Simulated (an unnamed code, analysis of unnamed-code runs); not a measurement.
## Charge state −1 of Cl_i (4-fold void) in Li2ZnCl4 (Fd-3m)

Wanted: the geometry of Cl_i (4-fold void) at charge −1 in Li2ZnCl4 (Fd-3m), and the states that it brings. We take a cell of 56 host atoms with 1 Cl put in.

Program: the unnamed code. Level of theory: plane-wave PAW DFT, PBEsol; relaxation and single points of a defect supercell at fixed charge in a uniform background. Results are calculated unless marked as measured.

## Step 1: The structure

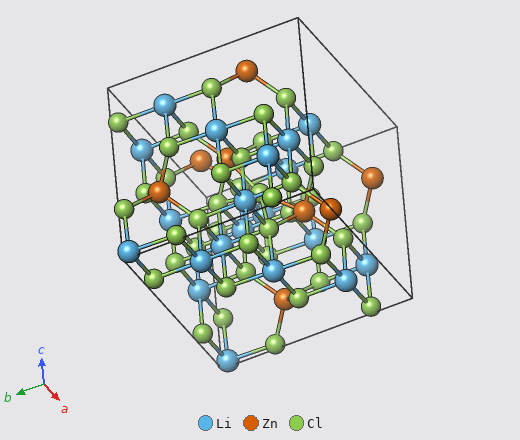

Start, viewed from a free direction; lithium blue, zinc orange, chlorine green. Some periodic images of atoms are drawn too.

The cell holds 57 atoms: 16 Li, 8 Zn and 33 Cl. Cell: a = 10.232 Å, b = 10.232 Å, c = 10.232 Å, α = 90.0°, β = 90.0°, γ = 90.0°. It derives from Li2ZnCl4 (space group Fd-3m). Nearest the centre at fractional (0.125, 0.409, 0.341): Cl57 at 0.00 Å, Zn21 at 2.27 Å, Zn18 at 2.27 Å, Cl49 at 2.27 Å, Cl46 at 2.27 Å, Cl31 at 2.64 Å, Cl33 at 2.64 Å, Cl41 at 2.96 Å. The cell carries charge −1.

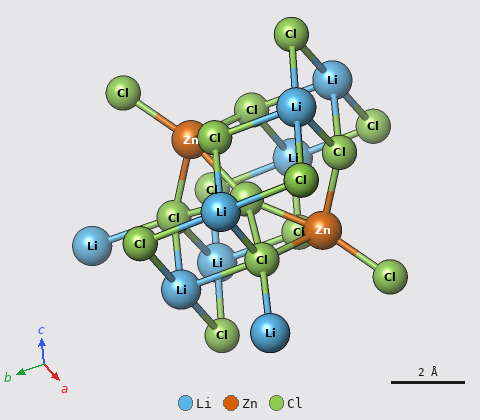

The atoms within 5 Å of the centre.

Screening for the image-charge correction: ε∞ = 3.24, ε0 = 8.04, from a response run on this crystal (DFPT, PBEsol) at that run's own cell.

The cell's shortest repeat is 10.2 Å.

## Step 2: Geometry, PBEsol

Random displacements of about 0.05 Å break the site symmetry at the start, so that the relaxation can reach a distorted minimum if there is one. Forces are taken at the zone centre alone. The cell holds 1 electron more than the neutral one, with a uniform background that keeps it neutral on the whole.

Input file qm1.relax_smeared/input.yaml:

```yaml
crystal:
  lattice:
    - [10.23227833, 0.0, 0.0]
    - [0.0, 10.23227833, 0.0]
    - [0.0, 0.0, 10.23227833]
  atoms:
    - { symbol: Li, position: [0.375, 0.375, 0.625] }
    - { symbol: Li, position: [0.375, 0.875, 0.125] }
    - { symbol: Li, position: [0.875, 0.375, 0.125] }
    - { symbol: Li, position: [0.875, 0.875, 0.625] }
    - { symbol: Li, position: [0.375, 0.125, 0.875] }
    - { symbol: Li, position: [0.375, 0.625, 0.375] }
    - { symbol: Li, position: [0.875, 0.125, 0.375] }
    - { symbol: Li, position: [0.875, 0.625, 0.875] }
    - { symbol: Li, position: [0.125, 0.125, 0.625] }
    - { symbol: Li, position: [0.125, 0.625, 0.125] }
    - { symbol: Li, position: [0.625, 0.125, 0.125] }
    - { symbol: Li, position: [0.625, 0.625, 0.625] }
    - { symbol: Li, position: [0.125, 0.375, 0.875] }
    - { symbol: Li, position: [0.125, 0.875, 0.375] }
    - { symbol: Li, position: [0.625, 0.375, 0.375] }
    - { symbol: Li, position: [0.625, 0.875, 0.875] }
    - { symbol: Zn, position: [0.0, 0.0, 0.0] }
    - { symbol: Zn, position: [0.0, 0.5, 0.5] }
    - { symbol: Zn, position: [0.5, 0.0, 0.5] }
    - { symbol: Zn, position: [0.5, 0.5, 0.0] }
    - { symbol: Zn, position: [0.25, 0.25, 0.25] }
    - { symbol: Zn, position: [0.25, 0.75, 0.75] }
    - { symbol: Zn, position: [0.75, 0.25, 0.75] }
    - { symbol: Zn, position: [0.75, 0.75, 0.25] }
    - { symbol: Cl, position: [0.37837204, 0.12162796, 0.12162796] }
    - { symbol: Cl, position: [0.37837204, 0.62162796, 0.62162796] }
    - { symbol: Cl, position: [0.87837204, 0.12162796, 0.62162796] }
    - { symbol: Cl, position: [0.87837204, 0.62162796, 0.12162796] }
    - { symbol: Cl, position: [0.37162796, 0.37162796, 0.87162796] }
    - { symbol: Cl, position: [0.37162796, 0.87162796, 0.37162796] }
    - { symbol: Cl, position: [0.87162796, 0.37162796, 0.37162796] }
    - { symbol: Cl, position: [0.87162796, 0.87162796, 0.87162796] }
    - { symbol: Cl, position: [0.37837204, 0.37837204, 0.37837204] }
    - { symbol: Cl, position: [0.37837204, 0.87837204, 0.87837204] }
    - { symbol: Cl, position: [0.87837204, 0.37837204, 0.87837204] }
    - { symbol: Cl, position: [0.87837204, 0.87837204, 0.37837204] }
    - { symbol: Cl, position: [0.37162796, 0.12837204, 0.62837204] }
    - { symbol: Cl, position: [0.37162796, 0.62837204, 0.12837204] }
    - { symbol: Cl, position: [0.87162796, 0.12837204, 0.12837204] }
    - { symbol: Cl, position: [0.87162796, 0.62837204, 0.62837204] }
    - { symbol: Cl, position: [0.12837204, 0.37162796, 0.62837204] }
    - { symbol: Cl, position: [0.12837204, 0.87162796, 0.12837204] }
    - { symbol: Cl, position: [0.62837204, 0.37162796, 0.12837204] }
    - { symbol: Cl, position: [0.62837204, 0.87162796, 0.62837204] }
    - { symbol: Cl, position: [0.12837204, 0.12837204, 0.87162796] }
    - { symbol: Cl, position: [0.12837204, 0.62837204, 0.37162796] }
    - { symbol: Cl, position: [0.62837204, 0.12837204, 0.37162796] }
    - { symbol: Cl, position: [0.62837204, 0.62837204, 0.87162796] }
    - { symbol: Cl, position: [0.12162796, 0.37837204, 0.12162796] }
    - { symbol: Cl, position: [0.12162796, 0.87837204, 0.62162796] }
    - { symbol: Cl, position: [0.62162796, 0.37837204, 0.62162796] }
    - { symbol: Cl, position: [0.62162796, 0.87837204, 0.12162796] }
    - { symbol: Cl, position: [0.12162796, 0.12162796, 0.37837204] }
    - { symbol: Cl, position: [0.12162796, 0.62162796, 0.87837204] }
    - { symbol: Cl, position: [0.62162796, 0.12162796, 0.87837204] }
    - { symbol: Cl, position: [0.62162796, 0.62162796, 0.37837204] }
    - { symbol: Cl, position: [0.125, 0.408707, 0.341293] }
  host:
    repeats: [1, 1, 1]
    atoms:
      - { symbol: Li, position: [0.375, 0.375, 0.625] }
      - { symbol: Li, position: [0.375, 0.875, 0.125] }
      # ... 54 more atoms of the perfect host
total_charge: -1
basis:
  ecutwfc: 420
  xc_grid: 2
hamiltonian:
  xc: pbesol
  pseudopotentials: { kind: paw, paw: { folder: soft_1 }, xc_functional: pbe }
kpoints:
  mp_grid: { grid: [1, 1, 1] }
scf:
  occupations: { method: fermi_dirac, width: 0.01 }
  max_iter: 60
output:
  forces: true
  charged_corrections:
    epsilon: 3.24
    static_epsilon: 8.04
    defect_position: [0.125, 0.408707, 0.341293]
relax:
  f_tol: 0.01
  max_steps: 80
  random_displacement: { amplitude: 0.05, seed: 9139 }
checkpoint:
  write: "../qm1.relax_smeared.run"
  compress: false
  write_wavefunctions: true
  write_every: 100000
```

Started as:

```console
> dft run input.yaml --threads 4 --pin off --max-ram 7536MiB --backend cpu --events-out ev --progress --plain --runs-dir out
```

Numbers of over 12 decimals in the logs are rounded to 6 here.

The log of the run:

```text
[... repeated set-up lines and file paths are left out, and long positions are rounded to six places ...]
Engine: dft, aarch64-unknown-linux-gnu
Pseudopotentials: kind: paw
Pseudopotential: Li, paw, valence charge 3, recommended cutoff 420 eV (normal), soft_1/Li.paw
Pseudopotential: Zn, paw, valence charge 12, recommended cutoff 420 eV (normal), soft_1/Zn.paw
Pseudopotential: Cl, paw, valence charge 7, recommended cutoff 420 eV (normal), soft_1/Cl.paw
Functional definition: PBEsol
  exchange = pbesol_x
  correlation = pbesol_c
Crystal: 57 atoms, lattice volume = 1071.315 Å³
Basis set: ecut = 420 eV, 20863 PW (Γ), exchange–correlation on 144×144×144 points (8 copies of the dense FFT grid, shifted against one another)
Bands: 245, of which v1, the nominal top of the filled ones, is band 188 counted from 1 (187 counted from 0)
Symmetry: 1 space group operations
k-points: 1
Non-local potential: Li, projectors of the file, l = 0: 3, l = 1: 2, l = 2: 1
Non-local potential: Zn, projectors of the file, l = 0: 2, l = 1: 2, l = 2: 3, l = 3: 1
Non-local potential: Cl, projectors of the file, l = 0: 2, l = 1: 2, l = 2: 1
PAW form: soft (Blöchl's): semilocal exchange-correlation on the pseudo side does not see the compensation charge
PAW frozen core: Zn, regenerated for the run's functional, and the local potential with it (the file was generated under x = pbe(κ = 0.804, μ = 0.219515), c = pbe(β = 0.066725))
PAW frozen core: Cl, regenerated for the run's functional, and the local potential with it (the file was generated under x = pbe(κ = 0.804, μ = 0.219515), c = pbe(β = 0.066725))
PAW one-centre angular grid: Li, 110 points (default); XC on 64 Gauss nodes
PAW one-centre angular grid: Zn, 590 points (default); XC on 64 Gauss nodes
PAW one-centre angular grid: Cl, 110 points (default); XC on 64 Gauss nodes
Initial density: superposition of atomic densities (chi_scale 0.1, normalization cell, long waves kept (reshape's long-wave potential 0.23 eV rms))
Initial wavefunctions: pseudopotential atomic-orbital guess
Functional: x = pbesol(κ = 0.804, μ = 0.123457), c = pbesol(β = 0.046)
SCF iter   1: F=—  HF=-64591.387619 eV  |F-HF|=—  |Δ(HF+E_count)|=         —  Δρ=7.93e-2  dr2=4.24e1  ethr=3.10e-3  ⟨swp⟩=8.0  Hψ=1319  notcnv=0  defer=41
preconditioner: auto → Resta (q_TF=auto, 2.291 Å⁻¹)  ε∞=3.4  [insulator: Δε(μ)=0.629 eV  Ē_g=13.523 eV  σ=0.010 eV  W_gap=1.00  n_scr=202 (ndim 8)  ℏωp=21.0 eV  f_vac=0.000  D(μ)=0.00/eV (n_scr^D=0)  ε∞_Penn≈3.4]
SCF iter   2: F=—  HF=-64577.680036 eV  |F-HF|=—  |Δ(HF+E_count)|=    1.37e1  Δρ=1.35e-2  dr2=2.07e0  ethr=3.10e-3  ⟨swp⟩=4.0  Hψ=574  notcnv=0  defer=49
SCF iter   3: F=—  HF=-64576.191936 eV  |F-HF|=—  |Δ(HF+E_count)|=    1.49e0  Δρ=1.08e-2  dr2=1.26e0  ethr=5.51e-4  ⟨swp⟩=2.0  Hψ=343  notcnv=0  defer=49
SCF iter   4: F=—  HF=-64576.078786 eV  |F-HF|=—  |Δ(HF+E_count)|=   1.13e-1  Δρ=5.62e-3  dr2=2.04e-1  ethr=3.35e-4  ⟨swp⟩=3.0  Hψ=437  notcnv=0  defer=49
SCF iter   5: F=—  HF=-64576.152245 eV  |F-HF|=—  |Δ(HF+E_count)|=   7.35e-2  Δρ=1.59e-3  dr2=3.39e-2  ethr=5.44e-5  ⟨swp⟩=3.0  Hψ=351  notcnv=0  defer=49
SCF iter   6: F=—  HF=-64576.145839 eV  |F-HF|=—  |Δ(HF+E_count)|=   6.41e-3  Δρ=1.03e-3  dr2=6.27e-3  ethr=9.02e-6  ⟨swp⟩=3.0  Hψ=469  notcnv=0  defer=49
SCF iter   7: F=—  HF=-64576.145542 eV  |F-HF|=—  |Δ(HF+E_count)|=   2.98e-4  Δρ=4.17e-4  dr2=1.09e-3  ethr=1.67e-6  ⟨swp⟩=2.0  Hψ=343  notcnv=0  defer=49
SCF iter   8: F=—  HF=-64576.147842 eV  |F-HF|=—  |Δ(HF+E_count)|=   2.30e-3  Δρ=1.55e-4  dr2=1.44e-4  ethr=2.90e-7  ⟨swp⟩=2.0  Hψ=343  notcnv=0  defer=49
SCF iter   9: F=—  HF=-64576.147882 eV  |F-HF|=—  |Δ(HF+E_count)|=   3.99e-5  Δρ=4.95e-5  dr2=1.51e-5  ethr=3.82e-8  ⟨swp⟩=2.0  Hψ=335  notcnv=0  defer=49
SCF iter  10: F=-64576.147889 eV  HF=-64576.147889 eV  |F-HF|=2.59e-7  |Δ(HF+E_count)|=   6.91e-6  Δρ=1.00e-5  dr2=7.10e-7  ethr=6.65e-10  ⟨swp⟩=5.0  Hψ=752  notcnv=0
SCF 1 converged in 10 iterations: F = -64576.147889 eV  dr2 = 7.10e-7
  greatest PAW one-centre occupation: 1.000 electrons in one spin orbital (limit 2), on the Li atom at site 11 (counted from 0), in its partial waves of l = 0
relax step   1: F+E_penalty+E_count = -64576.14788905 eV  Δ(F+E_penalty+E_count) = +0.000e0 eV  max|allowed force component| = 6.971e0 eV/Å  Δτ_max = 0.0000 Å  (10 SCF iters, dr2 threshold 2.50e-6 eV, accepted)
[... the SCF cycles and remarks between the steps are left out from here to the last step ...]
relax step   2: F+E_penalty+E_count = -64579.26474376 eV  Δ(F+E_penalty+E_count) = -3.117e0 eV  max|allowed force component| = 3.557e0 eV/Å  Δτ_max = 0.1947 Å  (6 SCF iters, dr2 threshold 1.00e-4 eV, accepted)
relax step   3: F+E_penalty+E_count = -64580.71164985 eV  Δ(F+E_penalty+E_count) = -1.447e0 eV  max|allowed force component| = 8.704e-1 eV/Å  Δτ_max = 0.1956 Å  (6 SCF iters, dr2 threshold 1.00e-4 eV, accepted)
relax step   4: F+E_penalty+E_count = -64581.01868253 eV  Δ(F+E_penalty+E_count) = -3.070e-1 eV  max|allowed force component| = 2.067e-1 eV/Å  Δτ_max = 0.1457 Å  (6 SCF iters, dr2 threshold 4.73e-5 eV, accepted)
relax step   5: F+E_penalty+E_count = -64581.09262843 eV  Δ(F+E_penalty+E_count) = -7.395e-2 eV  max|allowed force component| = 1.621e-1 eV/Å  Δτ_max = 0.1371 Å  (7 SCF iters, dr2 threshold 2.67e-6 eV, accepted)
relax step   6: F+E_penalty+E_count = -64581.16506034 eV  Δ(F+E_penalty+E_count) = -7.243e-2 eV  max|allowed force component| = 9.716e-2 eV/Å  Δτ_max = 0.1950 Å  (7 SCF iters, dr2 threshold 1.64e-6 eV, accepted)
relax step   7: F+E_penalty+E_count = -64581.17623914 eV  Δ(F+E_penalty+E_count) = -1.118e-2 eV  max|allowed force component| = 9.176e-2 eV/Å  Δτ_max = 0.0945 Å  (6 SCF iters, dr2 threshold 3.39e-6 eV, accepted)
relax step   8: F+E_penalty+E_count = -64581.22118523 eV  Δ(F+E_penalty+E_count) = -4.495e-2 eV  max|allowed force component| = 8.124e-2 eV/Å  Δτ_max = 0.2000 Å  (7 SCF iters, dr2 threshold 3.03e-6 eV, accepted)
relax step   9: F+E_penalty+E_count = -64581.22536098 eV  Δ(F+E_penalty+E_count) = -4.176e-3 eV  max|allowed force component| = 1.401e-1 eV/Å  Δτ_max = 0.1854 Å  (7 SCF iters, dr2 threshold 5.17e-6 eV, accepted)
relax step  10: F+E_penalty+E_count = -64581.23148231 eV  Δ(F+E_penalty+E_count) = -6.121e-3 eV  max|allowed force component| = 6.142e-2 eV/Å  Δτ_max = 0.0390 Å  (5 SCF iters, dr2 threshold 1.54e-5 eV, accepted)
relax step  11: F+E_penalty+E_count = -64581.23555695 eV  Δ(F+E_penalty+E_count) = -4.075e-3 eV  max|allowed force component| = 3.923e-2 eV/Å  Δτ_max = 0.0541 Å  (6 SCF iters, dr2 threshold 7.25e-7 eV, accepted)
relax step  12: F+E_penalty+E_count = -64581.23537261 eV  Δ(F+E_penalty+E_count) = +1.843e-4 eV  max|allowed force component| = 5.025e-2 eV/Å  Δτ_max = 0.1361 Å  (7 SCF iters, dr2 threshold 2.96e-7 eV, rejected (line search))
relax step  13: F+E_penalty+E_count = -64581.23555697 eV  Δ(F+E_penalty+E_count) = -2.171e-8 eV  max|allowed force component| = 3.924e-2 eV/Å  Δτ_max = 0.0000 Å  (8 SCF iters, accepted)
relax step  14: F+E_penalty+E_count = -64581.23559121 eV  Δ(F+E_penalty+E_count) = -3.424e-5 eV  max|allowed force component| = 4.942e-2 eV/Å  Δτ_max = 0.1340 Å  (7 SCF iters, dr2 threshold 6.28e-7 eV, accepted)
relax step  15: F+E_penalty+E_count = -64581.23880268 eV  Δ(F+E_penalty+E_count) = -3.211e-3 eV  max|allowed force component| = 2.655e-2 eV/Å  Δτ_max = 0.0803 Å  (6 SCF iters, dr2 threshold 2.44e-6 eV, accepted)
relax step  16: F+E_penalty+E_count = -64581.24036631 eV  Δ(F+E_penalty+E_count) = -1.564e-3 eV  max|allowed force component| = 1.294e-2 eV/Å  Δτ_max = 0.0341 Å  (6 SCF iters, dr2 threshold 2.03e-7 eV, accepted)
relax step  17: F+E_penalty+E_count = -64581.24062769 eV  Δ(F+E_penalty+E_count) = -2.614e-4 eV  max|allowed force component| = 7.206e-3 eV/Å  Δτ_max = 0.0191 Å  (6 SCF iters, accepted)
SCF iter   1: F=—  HF=-64581.239354 eV  |F-HF|=—  |Δ(HF+E_count)|=         —  Δρ=2.63e-4  dr2=4.41e-4  ethr=1.85e-6  ⟨swp⟩=6.0  Hψ=673  notcnv=0  defer=49
SCF iter   2: F=—  HF=-64581.239333 eV  |F-HF|=—  |Δ(HF+E_count)|=   2.11e-5  Δρ=1.38e-4  dr2=1.17e-4  ethr=1.17e-7  ⟨swp⟩=2.0  Hψ=421  notcnv=0  defer=49
SCF iter   3: F=—  HF=-64581.239364 eV  |F-HF|=—  |Δ(HF+E_count)|=   3.06e-5  Δρ=1.78e-5  dr2=3.57e-6  ethr=3.10e-8  ⟨swp⟩=2.0  Hψ=384  notcnv=0  defer=49
SCF iter   4: F=—  HF=-64581.240690 eV  |F-HF|=—  |Δ(HF+E_count)|=   1.33e-3  Δρ=1.63e-5  dr2=1.67e-6  ethr=9.50e-10  ⟨swp⟩=2.0  Hψ=384  notcnv=0  defer=49
SCF iter   5: F=—  HF=-64581.240690 eV  |F-HF|=—  |Δ(HF+E_count)|=   5.66e-7  Δρ=4.29e-6  dr2=1.59e-7  ethr=4.44e-10  ⟨swp⟩=2.0  Hψ=335  notcnv=0  defer=49
SCF iter   6: F=-64581.240690 eV  HF=-64581.240690 eV  |F-HF|=1.47e-8  |Δ(HF+E_count)|=   4.26e-8  Δρ=1.34e-6  dr2=2.01e-8  ethr=2.66e-11  ⟨swp⟩=4.0  Hψ=765  notcnv=0
SCF 18 converged in 6 iterations: F = -64581.240690 eV  dr2 = 2.01e-8
relax step  18: F+E_penalty+E_count = -64581.24068983 eV  Δ(F+E_penalty+E_count) = -6.215e-5 eV  max|allowed force component| = 4.199e-3 eV/Å  Δτ_max = 0.0117 Å  (6 SCF iters, accepted)
NSCF: frozen V_eff on 1 k-points
the band table was solved once a step of the walk had ended and its energy, with any forces and stress, was formed, with the checks that follow a solve (1223 applications of the Hamiltonian). They found nothing against the state; [...]
SCF converged after 6 iterations
Free energy (F): -64581.240690 eV
Harris-Foulkes:  -64581.240690 eV  (|F-HF|=1.47e-8)
Internal energy: -64581.240690 eV  (E = F + TS)
E sigma→0 (E₀):  -64581.240690 eV
Fermi energy:    4.999976 eV
--- Per-component energies (eV) ---
  E_band       = -2049.975833
  E_kinetic    = 6507.091396
  E_local      = -28276.565214  (includes V_loc(G=0)·N_el)
  E_nonlocal   = 7330.683126
  E_hartree    = 10293.461508
  E_xc         = -4289.353656
  E_vxc        = -4444.287780  (∫ρ·V_xc dr)
  E_paw        = -36435.063873  (= ΣΔE_a)
  E_vpaw       = -3753.826826  (= ΣTr[D̂ρ^β])
  E_aug_tail   = 0.005687  (compensation charges beyond the density's cutoff)
  E_ewald      = -19720.466774
  E_core_change = 8.967109  (= ΣΔE_core)
  E_smearing   = -0.000000  (= −TS)
  E_closure    = 0.000000  (closes the sum)
  E_deformation_potential = -10.966076  (in the stress; not in F)
  Σ components = -64581.240690   (vs F -64581.240690, Δ=0.00e0)
--- Forces (eV/Å), atoms counted from 1 ---
  atom   1  Li    -0.00035547     0.00047994     0.00004397
  atom   2  Li     0.00009672    -0.00052395    -0.00007401
  [... 7 atoms left out ...]
  atom  10  Li     0.00086893    -0.00113112    -0.00035192
  [... 7 atoms left out ...]
  atom  18  Zn    -0.00135813     0.00170228     0.00238639
  [... 2 atoms left out ...]
  atom  21  Zn     0.00269117    -0.00159807    -0.00055924
  [... 9 atoms left out ...]
  atom  31  Cl     0.00121142     0.00294259    -0.00135176
  [... 1 atom left out ...]
  atom  33  Cl    -0.00132498    -0.00075837    -0.00157088
  [... 7 atoms left out ...]
  atom  41  Cl     0.00061585    -0.00067573     0.00011381
  [... 4 atoms left out ...]
  atom  46  Cl    -0.00203532    -0.00111664     0.00022247
  [... 2 atoms left out ...]
  atom  49  Cl     0.00250363     0.00268552    -0.00216710
  [... 3 atoms left out ...]
  atom  53  Cl     0.00012414    -0.00210047     0.00009418
  [... 3 atoms left out ...]
  atom  57  Cl    -0.00086505     0.00181965    -0.00419862
  max |Σ_I F_I| component: 4.96e-5 eV/Å
--- Charged-cell corrections in eV (Makov–Payne, q = -1.000 e, ε = 8.040) ---
  F (periodic)     = -64581.240690  (uncorrected; the corrections below are reported, never added to it)
  E_corr1          = +0.248312  (monopole, q²α_M/2εL)
  F Makov-Payne    = -64580.992378  (F + E_corr1; no measured alignment; for a localised charge, not one spread in a band: unchecked)
  no potential alignment in this run, which stands beside a crystal: run the host's input off dft write-host-input, and read the two finished runs by dft place-levels (neither reads a slab, a wire or a sheet, whose cell leaves a vacuum)
--- Band table (eV) ---
  k-point 0: bands = ["-40.6715", "-40.6418", "-40.6196", "-40.5938", [... 237 left out ...] "12.1281", "12.1872", "12.1935", "12.2355"]
--- Relaxed structure (18 steps of the walk, 17 accepted, 0 SCFs on fresh bases) ---
  F+E_penalty+E_count = -64581.24068983 eV   max|allowed force component| = 4.199e-3 eV/Å
  atoms:
    - { symbol: Li, position: [0.376213, 0.371755, 0.619832] }
    - { symbol: Li, position: [0.375633, 0.872712, 0.125363] }
    [... 7 atoms left out ...]
    - { symbol: Li, position: [0.119255, 0.629894, 0.167516] }
    [... 7 atoms left out ...]
    - { symbol: Zn, position: [0.001488, 0.499740, 0.488017] }
    [... 2 atoms left out ...]
    - { symbol: Zn, position: [0.246231, 0.255295, 0.241396] }
    [... 9 atoms left out ...]
    - { symbol: Cl, position: [0.832226, 0.361668, 0.399192] }
    [... 1 atom left out ...]
    - { symbol: Cl, position: [0.385953, 0.374611, 0.377389] }
    [... 7 atoms left out ...]
    - { symbol: Cl, position: [0.131150, 0.370648, 0.623573] }
    [... 4 atoms left out ...]
    - { symbol: Cl, position: [0.137913, 0.679604, 0.403040] }
    [... 2 atoms left out ...]
    - { symbol: Cl, position: [0.138797, 0.315051, 0.052198] }
    [... 3 atoms left out ...]
    - { symbol: Cl, position: [0.120912, 0.122133, 0.378217] }
    [... 3 atoms left out ...]
    - { symbol: Cl, position: [0.091239, 0.426044, 0.295946] }
```

Run time: 81 s. Hardware: 4 threads of Arm Neoverse V2, shared host; peak memory 1.1 GiB.

[end of part 1 of 3]

[Logs are printed without paths, hosts, clocks, repeated set-up lines and the standing remarks that a program may print on its own settings, such as how far it seeks lower states.]

[Hosts, paths, dates, database ids (printed as entryN), source tags and the programs' standing remarks are cut or masked in the printed files.]

[A defect's name tells the site on which it was built; relaxed atoms can leave that site.]

[For some hosts the program warned that the k-mesh of the response run may be too coarse for force constants and the static dielectric constant; such warnings are not shown here.]
